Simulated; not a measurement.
# CaS: thermal expansion from first principles

Oldhamite (CaS), cubic, space group Fm3̄m (No. 225), with a = 5.564 Å. Computed with LDA phonons from the program in the quasi-harmonic approximation.

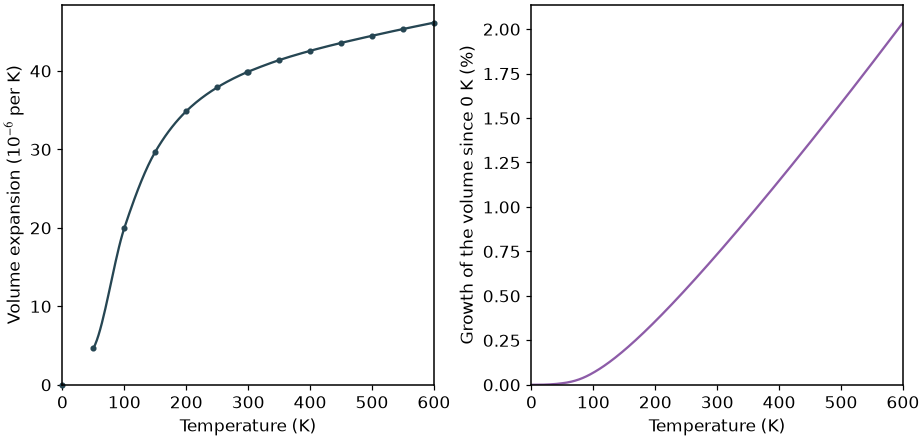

At 300 K the volume grows by 39.9 × 10⁻⁶ per kelvin, which is 13.3 × 10⁻⁶ for a length. From 0 to 600 K the volume grows by 2.04 % in all. These are quasi-harmonic values: phonons at several volumes, no other anharmonic effects.

Measured cost: 9.7 min on 4 threads of Arm Neoverse N1, shared host (DFPT phonons and thermal expansion, LDA, CaS, 2 atoms, k-mesh 8×8×8, cutoff 487.2 eV, q-mesh 4×4×4).
